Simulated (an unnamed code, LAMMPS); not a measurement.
# Settings and their price: amorphous 30In2O3-70HfO2 (mol %) (83 atoms)

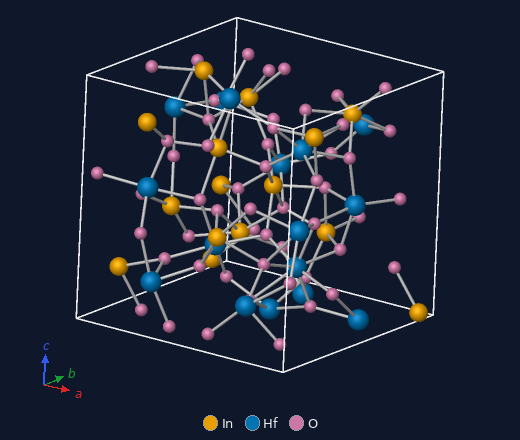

The cell (indium orange, hafnium blue, oxygen pink). Some periodic images of atoms are drawn too.

Density of this cell: 7.67 g/cm³. The cell holds 83 atoms: 14 In, 16 Hf and 53 O. Its edges and angles: a = 10.476 Å, b = 10.476 Å, c = 10.476 Å, α = 90.0°, β = 90.0°, γ = 90.0°. 83 atoms (14 Sc, 16 Zr, 53 O) placed at random at 4.52 g/cm³, melted at 5000 K for 10 ps at fixed volume with the Morse and Coulomb pair potential with partial charges (Pedone, Malavasi, Menziani, Cormack and Segre, J. Phys. Chem. B 110, 11780 (2006)). Quenched from 5000 K to 300 K at 200 K/ps and fixed volume, held 10 ps at zero pressure, then minimised at fixed cell. Then Sc was replaced by In, Zr was replaced by Hf and the cell scaled by 1.022 (the potential has no terms for the new elements, so the cell is a start for a DFT relaxation).

Geometry: as in the input.

Reference run: Kohn-Sham DFT, PBE, PAW (set soft_2), plane waves (unnamed code), cutoff 420 eV, Γ point, fermi-dirac smearing of 0.05 eV.

| Property | Result |
| --- | --- |
| r.m.s. force component | 0.5264 eV/Å |
| pressure | -7.341 GPa |
| gap (highest filled to lowest empty level) | 1.816 eV |
| SCF cycles | 11 |
| time | 41 s on 4 threads of Arm Neoverse V1, shared host |

Variants, in no order:
A. functional revPBE
B. functional r2SCAN (500 eV)
C. cutoff 350 eV
D. cutoff 200 eV
E. support functions low

**Question.** Rank the variants by how far their forces lie from the reference's, least first.

E, C, A, B, D.

| variant | Δ force, r.m.s. (meV/Å) | share of r.m.s. force (%) |
| --- | --- | --- |
| E. support functions low | 1.32 | 0.251 |
| C. cutoff 350 eV | 11.8 | 2.24 |
| A. functional revPBE | 25.6 | 4.87 |
| B. functional r2SCAN (500 eV) | 64.9 | 12.3 |
| D. cutoff 200 eV | 537 | 102 |

[Hosts, paths, dates, database ids (printed as entryN), source tags and the programs' standing remarks are cut or masked in the printed files.]
